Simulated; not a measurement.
# Single-point calculation of SiH$_{3}$O

SiH$_{3}$O, multiplicity 2, computed with UHF-CCSD(T), frozen core/def2-TZVPP.

The geometry comes from this level: PBE0-D4/def2-TZVP.

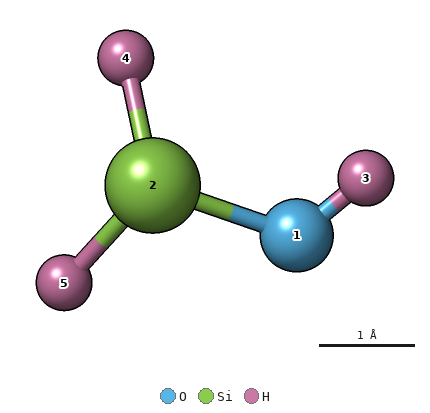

Fig. 1: The structure as given in the input (ball-and-stick view, seen on its broad side; atoms are numbered from 1 in the order of the input). Bond lengths as drawn: H–O 0.96 Å, H–Si 1.49 to 1.50 Å and O–Si 1.65 Å.

## Input file
```yaml
crystal:
  periodic: [false, false, false]
  atoms:
    - {symbol: O, position_ang: [0.617682, -0.457110, 0.821215]}
    - {symbol: Si, position_ang: [0.063980, 0.338447, -0.516892]}
    - {symbol: H, position_ang: [0.660072, -1.413681, 0.776722]}
    - {symbol: H, position_ang: [-1.243461, -0.224977, -0.980453]}
    - {symbol: H, position_ang: [-0.098275, 1.757321, -0.100590]}
basis:
  gaussian: {orbitals: def2-TZVPP}
magnetization: {spin_polarized: true, initial_magnetization: 1}
correlation: {method: ccsd_t}
scf: {omitted_lower_state_checks: [cluster_reference]}
```

Command:
```bash
dft run in.yaml --threads 2 --pin off --events-out ev --progress --plain --max-ram 4352MiB
```

## Log
```
Functional definition: HF
  name "HF"
  cite "Fock, Z. Phys. 61, 126 (1930) doi:10.1007/BF01340294"
  parent pbe
  exchange = exact_x
  correlation = 0
these checks for a lower state are left out or cut short: cluster_reference
673 factors; integrals over basis functions are off by at most 8.9e-4 eV
mean field evaluation 1: about -9945.5553 eV, gradient 2.4e1 eV
mean field evaluation 2: about -9945.5570 eV, gradient 2.4e1 eV
mean field evaluation 4: about -9948.0377 eV, gradient 2.2e0 eV
mean field evaluation 8: about -9948.1105 eV, gradient 2.5e-3 eV
mean field -9948.11050634 eV, -365.5863180363 hartree, gradient 1.0e-6 eV, S^2 0.754356; 0 other end points of the search recorded, 0 dependent functions left out
6 core orbitals not correlated: weight in the atoms' cores, before any rotation towards them, 1.000 or more for the frozen orbitals, at most 0.000 for the correlated occupied ones
reference -9948.11050634 eV, -365.5863180363 hartree; 7, 6 occupied and 102, 103 virtual orbitals, 673 factors
second order -9.52464900 eV of doubles, -0.00000000 eV of singles
cycle   1  -9.76011350 eV  change   -2.4e-1 eV  update   7.2e-2
cycle   2  -10.02745417 eV  change   -2.7e-1 eV  update   2.4e-2
cycle   3  -10.09558339 eV  change   -6.8e-2 eV  update   1.3e-2
cycle   4  -10.08952019 eV  change    6.1e-3 eV  update   4.3e-3
cycle   5  -10.08967750 eV  change   -1.6e-4 eV  update   2.2e-3
cycle   6  -10.09016528 eV  change   -4.9e-4 eV  update   7.4e-4
cycle   7  -10.09005491 eV  change    1.1e-4 eV  update   2.9e-4
cycle   8  -10.09013763 eV  change   -8.3e-5 eV  update   1.0e-4
cycle   9  -10.09015160 eV  change   -1.4e-5 eV  update   3.6e-5
cycle  10  -10.09013589 eV  change    1.6e-5 eV  update   1.5e-5
```

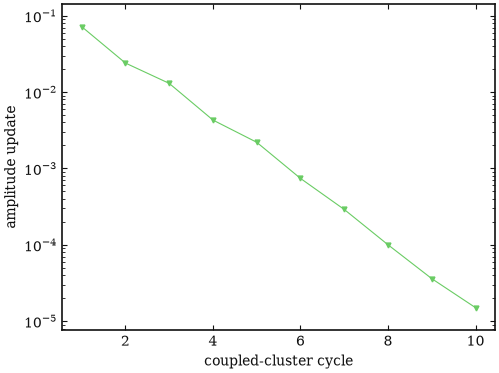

Fig. 2: Convergence of the coupled-cluster equations: amplitude update against the coupled-cluster cycle. The residual falls at every step.

```
perturbative correction -0.33004125 eV, -0.0121287922 hartree
Total energy: -9958.53068348 eV, -365.9692524832 hartree
Checks for a lower state left out: cluster_reference
```

## Results in brief

```json
{"quantity": "outcome", "value": "converged"}
{"quantity": "total energy", "value": "−9958.5307 eV"}
{"quantity": "mean-field energy", "value": "−9948.1105 eV"}
{"quantity": "CCSD correlation", "value": "−10.0901 eV"}
{"quantity": "(T) correction", "value": "−0.3300 eV"}
{"quantity": "T1 diagnostic", "value": "0.015"}
{"quantity": "⟨S²⟩", "value": "0.754"}
{"quantity": "SCF solution under orbital rotations", "value": "stable"}
{"quantity": "hardware", "value": "2 threads of Arm Neoverse N1, 23 GiB of memory available, shared host"}
{"quantity": "wall time", "value": "17 s (CPU time 33 s)"}
{"quantity": "peak memory", "value": "0.9 GiB"}
```
